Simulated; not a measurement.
# Cs2S (Pnma): the host for defect calculations

Aim: the runs on the perfect crystal Cs2S (Pnma) that a defect calculation needs first.

Program: an electronic-structure code. Level of theory: plane-wave PAW DFT, LDA; single point of the host's primitive cell on a dense mesh, in the first sound run; inputs show where later runs differ. Results are calculated unless marked as measured.

## 1. Starting point

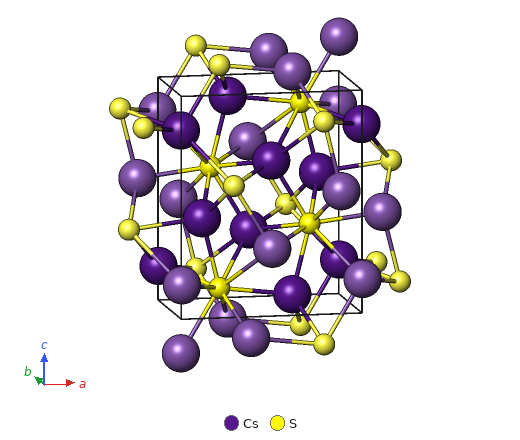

The starting structure, seen slightly off an axis (caesium purple, sulfur yellow). Some periodic images of atoms are drawn too.

## 2. Primitive cell on a dense mesh

A dense mesh gives the host's converged energy, against which the supercell's sampling is tested.

Input file dense/input.yaml:

```yaml
crystal:
  lattice:
    - [8.2428210144, 0.0, 0.0]
    - [0.0, 5.1862888707, 0.0]
    - [0.0, 0.0, 10.1080324961]
  atoms:
    - { symbol: Cs, position: [0.4705477449, 0.75, 0.3248253579] }
    - { symbol: Cs, position: [0.5294522551, 0.25, 0.6751746421] }
    - { symbol: Cs, position: [0.9705477449, 0.75, 0.1751746421] }
    - { symbol: Cs, position: [0.0294522551, 0.25, 0.8248253579] }
    - { symbol: Cs, position: [0.3536154441, 0.75, 0.9276789096] }
    - { symbol: Cs, position: [0.6463845559, 0.25, 0.0723210904] }
    - { symbol: Cs, position: [0.8536154441, 0.75, 0.5723210904] }
    - { symbol: Cs, position: [0.1463845559, 0.25, 0.4276789096] }
    - { symbol: S, position: [0.2578892914, 0.75, 0.6123920437] }
    - { symbol: S, position: [0.7421107086, 0.25, 0.3876079563] }
    - { symbol: S, position: [0.7578892914, 0.75, 0.8876079563] }
    - { symbol: S, position: [0.2421107086, 0.25, 0.1123920437] }
basis:
  ecutwfc: 420
  xc_grid: 2
hamiltonian:
  xc: lda
kpoints:
  mp_grid: { grid: [4, 6, 3] }
scf:
  occupations: { method: fermi_dirac, width: 0.01 }
  max_iter: 80
```

Run with:

```bash
$ dft run input.yaml --threads 4 --pin off --max-ram 15073MiB --backend cpu --events-out ev --progress --plain --runs-dir out
```

Numbers of over 12 decimals in the logs are rounded to 6 here.

Output:

```text
Engine: dft, aarch64-unknown-linux-gnu
Pseudopotentials: kind: paw
Pseudopotential: Cs, paw, valence charge 9, recommended cutoff 420 eV (normal), Cs.paw
Pseudopotential: S, paw, valence charge 6, recommended cutoff 420 eV (normal), S.paw
Functional definition: SPW92
  exchange = slater_x
  correlation = pw_c
Crystal: 12 atoms, lattice volume = 432.115 Å³
Basis set: ecut = 420 eV, 8471 PW (Γ), exchange–correlation on 120×72×144 points (8 copies of the dense FFT grid, shifted against one another)
Bands: 60, of which v1, the nominal top of the filled ones, is band 48 counted from 1 (47 counted from 0)
Symmetry: 8 space group operations
Space group: Pnma (ITA 62), of the structure as read, at distance tolerance 7.6e-5 Å
k-points: 24 of 72
Non-local potential: Cs, projectors of the file, l = 0: 3, l = 1: 2, l = 2: 2, l = 3: 2
Non-local potential: S, projectors of the file, l = 0: 2, l = 1: 2, l = 2: 2
PAW form: soft (Blöchl's): semilocal exchange-correlation on the pseudo side does not see the compensation charge
PAW frozen core: Cs, regenerated for the run's functional, and the local potential with it (the file was generated under x = pbe(κ = 0.804, μ = 0.219515), c = pbe(β = 0.066725))
PAW frozen core: S, regenerated for the run's functional, and the local potential with it (the file was generated under x = pbe(κ = 0.804, μ = 0.219515), c = pbe(β = 0.066725))
PAW one-centre angular grid: Cs, 194 points (default); XC on 64 Gauss nodes
PAW one-centre angular grid: S, 110 points (default); XC on 64 Gauss nodes
Initial density: superposition of atomic densities (neutral atoms: chi_scale 0, normalization atom), corrected by the library's trained network
Initial wavefunctions: pseudopotential atomic-orbital guess
Functional: x = slater, c = lda
SCF iter   1: F=—  HF=-47530.682561 eV  |F-HF|=—  |Δ(HF+E_count)|=         —  Δρ=4.75e-3  dr2=1.65e-1  ethr=1.77e-3  ⟨swp⟩=13.4  Hψ=8774  notcnv=0  defer=2
preconditioner: auto → Resta (q_TF=auto, 2.123 Å⁻¹)  ε∞=3.7  [insulator: Δε(μ)=2.165 eV  Ē_g=9.754 eV  σ=0.010 eV  W_gap=1.00  n_scr=72 (ndim 8)  ℏωp=16.0 eV  f_vac=0.000  D(μ)=0.00/eV (n_scr^D=0)  ε∞_Penn≈3.7]
SCF iter   2: F=—  HF=-47530.642905 eV  |F-HF|=—  |Δ(HF+E_count)|=   3.97e-2  Δρ=2.26e-3  dr2=1.88e-2  ethr=1.72e-4  ⟨swp⟩=2.6  Hψ=2891  notcnv=0  defer=121
SCF iter   3: F=—  HF=-47530.638777 eV  |F-HF|=—  |Δ(HF+E_count)|=   4.13e-3  Δρ=7.78e-4  dr2=3.07e-3  ethr=1.96e-5  ⟨swp⟩=2.0  Hψ=2248  notcnv=0  defer=61
automatic band count: iteration 3 solves 57 bands in place of 60: the levels show a gap, and the empty bands left out lie too high to hold charge; the band table lists the bands solved (type scf.n_extra_bands for more)
SCF iter   4: F=—  HF=-47530.638326 eV  |F-HF|=—  |Δ(HF+E_count)|=   4.51e-4  Δρ=1.07e-4  dr2=6.30e-5  ethr=3.20e-6  ⟨swp⟩=2.0  Hψ=1612  notcnv=0  defer=61
SCF iter   5: F=—  HF=-47530.638409 eV  |F-HF|=—  |Δ(HF+E_count)|=   8.31e-5  Δρ=2.15e-5  dr2=2.35e-6  ethr=6.56e-8  ⟨swp⟩=2.6  Hψ=2468  notcnv=0  defer=61
SCF iter   6: F=-47530.638411 eV  HF=-47530.638411 eV  |F-HF|=1.02e-8  |Δ(HF+E_count)|=   1.48e-6  Δρ=2.96e-6  dr2=5.29e-8  ethr=4.50e-10  ⟨swp⟩=2.1  Hψ=2620  notcnv=0
SCF 1 converged in 6 iterations: F = -47530.638411 eV  dr2 = 5.29e-8
  greatest PAW one-centre occupation: 0.929 electrons in one spin orbital (limit 2), on the Cs atom at site 7 (counted from 0), in its partial waves of l = 0
SCF converged after 6 iterations
Free energy (F): -47530.638411 eV
Harris-Foulkes:  -47530.638411 eV  (|F-HF|=1.02e-8)
Internal energy: -47530.638411 eV  (E = F + TS)
E sigma→0 (E₀):  -47530.638411 eV
Fermi energy:    6.880783 eV
--- Per-component energies (eV) ---
  E_band       = -271.253270
  E_kinetic    = 1580.868904
  E_local      = -1995.109746  (includes V_loc(G=0)·N_el)
  E_nonlocal   = 378.766441
  E_hartree    = 674.611528
  E_xc         = -1777.850653
  E_vxc        = -1377.541672  (∫ρ·V_xc dr)
  E_paw        = -41498.618027  (= ΣΔE_a)
  E_vpaw       = -207.462288  (= ΣTr[D̂ρ^β])
  E_aug_tail   = -0.000004  (compensation charges beyond the density's cutoff)
  E_ewald      = -4896.084094
  E_core_change = 2.777240  (= ΣΔE_core)
  E_smearing   = -0.000000  (= −TS)
  E_closure    = 0.000000  (closes the sum)
  Σ components = -47530.638411   (vs F -47530.638411, Δ=0.00e0)
```

The job ended after 5.8 s (4 threads of Arm Neoverse V2, shared host; peak memory 1.2 GiB; 23 s of CPU time).

## 3. Self-consistent run

This step: plane-wave PAW DFT, LDA; single point of the defect-free supercell, a test of its k-points.

System of this step: Cs2S (Pnma). The cell holds 144 atoms: 96 Cs and 48 S. Its edges and angles: a = 16.486 Å, b = 15.559 Å, c = 20.216 Å, α = 90.0°, β = 90.0°, γ = 90.0°.

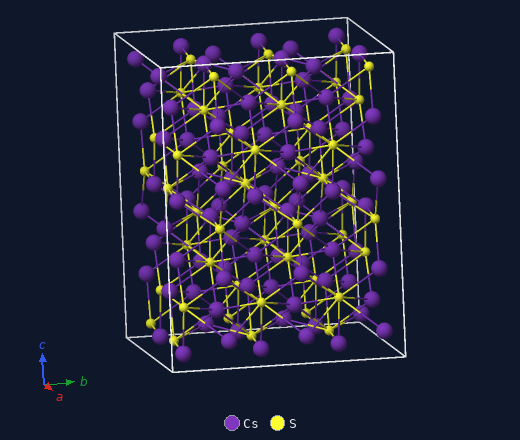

The cell of this step (caesium purple, sulfur yellow).

Input file pristine.sampling/input.yaml:

```yaml
crystal:
  lattice:
    - [16.4856420288, 0.0, 0.0]
    - [0.0, 15.5588666121, 0.0]
    - [0.0, 0.0, 20.2160649922]
  atoms:
    - { symbol: Cs, position: [0.2352738724, 0.25, 0.162412679] }
    - { symbol: Cs, position: [0.2647261276, 0.0833333333, 0.337587321] }
    - { symbol: Cs, position: [0.4852738724, 0.25, 0.087587321] }
    - { symbol: Cs, position: [0.0147261276, 0.0833333333, 0.412412679] }
    - { symbol: Cs, position: [0.176807722, 0.25, 0.4638394548] }
    - { symbol: Cs, position: [0.323192278, 0.0833333333, 0.0361605452] }
    - { symbol: Cs, position: [0.426807722, 0.25, 0.2861605452] }
    - { symbol: Cs, position: [0.073192278, 0.0833333333, 0.2138394548] }
    - { symbol: S, position: [0.1289446457, 0.25, 0.3061960218] }
    - { symbol: S, position: [0.3710553543, 0.0833333333, 0.1938039782] }
    - { symbol: S, position: [0.3789446457, 0.25, 0.4438039782] }
    - { symbol: S, position: [0.1210553543, 0.0833333333, 0.0561960218] }
    - { symbol: Cs, position: [0.2352738724, 0.25, 0.662412679] }
    - { symbol: Cs, position: [0.2647261276, 0.0833333333, 0.837587321] }
    - { symbol: Cs, position: [0.4852738724, 0.25, 0.587587321] }
    - { symbol: Cs, position: [0.0147261276, 0.0833333333, 0.912412679] }
    - { symbol: Cs, position: [0.176807722, 0.25, 0.9638394548] }
    - { symbol: Cs, position: [0.323192278, 0.0833333333, 0.5361605452] }
    - { symbol: Cs, position: [0.426807722, 0.25, 0.7861605452] }
    - { symbol: Cs, position: [0.073192278, 0.0833333333, 0.7138394548] }
    - { symbol: S, position: [0.1289446457, 0.25, 0.8061960218] }
    - { symbol: S, position: [0.3710553543, 0.0833333333, 0.6938039782] }
    - { symbol: S, position: [0.3789446457, 0.25, 0.9438039782] }
    - { symbol: S, position: [0.1210553543, 0.0833333333, 0.5561960218] }
    - { symbol: Cs, position: [0.2352738724, 0.5833333333, 0.162412679] }
    - { symbol: Cs, position: [0.2647261276, 0.4166666667, 0.337587321] }
    - { symbol: Cs, position: [0.4852738724, 0.5833333333, 0.087587321] }
    - { symbol: Cs, position: [0.0147261276, 0.4166666667, 0.412412679] }
    - { symbol: Cs, position: [0.176807722, 0.5833333333, 0.4638394548] }
    - { symbol: Cs, position: [0.323192278, 0.4166666667, 0.0361605452] }
[... 108 atom lines left out ...]
    - { symbol: Cs, position: [0.926807722, 0.9166666667, 0.7861605452] }
    - { symbol: Cs, position: [0.573192278, 0.75, 0.7138394548] }
    - { symbol: S, position: [0.6289446457, 0.9166666667, 0.8061960218] }
    - { symbol: S, position: [0.8710553543, 0.75, 0.6938039782] }
    - { symbol: S, position: [0.8789446457, 0.9166666667, 0.9438039782] }
    - { symbol: S, position: [0.6210553543, 0.75, 0.5561960218] }
basis:
  ecutwfc: 420
  xc_grid: 2
hamiltonian:
  xc: lda
kpoints:
  mp_grid: { grid: [1, 1, 1] }
scf:
  occupations: { method: fermi_dirac, width: 0.01 }
  max_iter: 80
```

Output:

```text
[...]
Crystal: 144 atoms, lattice volume = 5185.378 Å³
Basis set: ecut = 420 eV, 101271 PW (Γ), exchange–correlation on 240×216×288 points (8 copies of the dense FFT grid, shifted against one another)
Bands: 720, of which v1, the nominal top of the filled ones, is band 576 counted from 1 (575 counted from 0)
Symmetry: 96 space group operations
[...]
k-points: 1
[...]
SCF iter   1: F=—  HF=-570368.040736 eV  |F-HF|=—  |Δ(HF+E_count)|=         —  Δρ=4.67e-3  dr2=1.87e0  ethr=1.77e-3  ⟨swp⟩=11.0  Hψ=4043  notcnv=0  defer=42
[...]
SCF iter   6: F=-570367.539863 eV  HF=-570367.539863 eV  |F-HF|=9.14e-8  |Δ(HF+E_count)|=   1.53e-5  Δρ=2.80e-6  dr2=5.84e-7  ethr=8.68e-11  ⟨swp⟩=2.0  Hψ=1831  notcnv=0
SCF 1 converged in 6 iterations: F = -570367.539863 eV  dr2 = 5.84e-7
[...]
SCF converged after 6 iterations
Free energy (F): -570367.539863 eV
[...]
Internal energy: -570367.539863 eV  (E = F + TS)
E sigma→0 (E₀):  -570367.539863 eV
Fermi energy:    6.864017 eV
[...]
```

Wall time 91 s (4 threads); peak memory 7.1 GiB.

This step gave:

```yaml
energy_over_dense_mesh: 8.41e-4 eV/atom
```

(Continued in part 2 of 3.)

[Logs are printed without paths, hosts, clocks, repeated set-up lines and the standing remarks that a program may print on its own settings, such as how far it seeks lower states.]

[Hosts, paths, dates, database ids (printed as entryN), source tags and the programs' standing remarks are cut or masked in the printed files.]

[Runs of the host that timed out are not shown.]

[For some hosts the program warned that the k-mesh of the response run may be too coarse for force constants and the static dielectric constant; such warnings are not always shown.]

[The program warned that the k-mesh of a response run behind this text may be too coarse: force constants, and the static dielectric constant and all else formed from them, are not shown converged.]
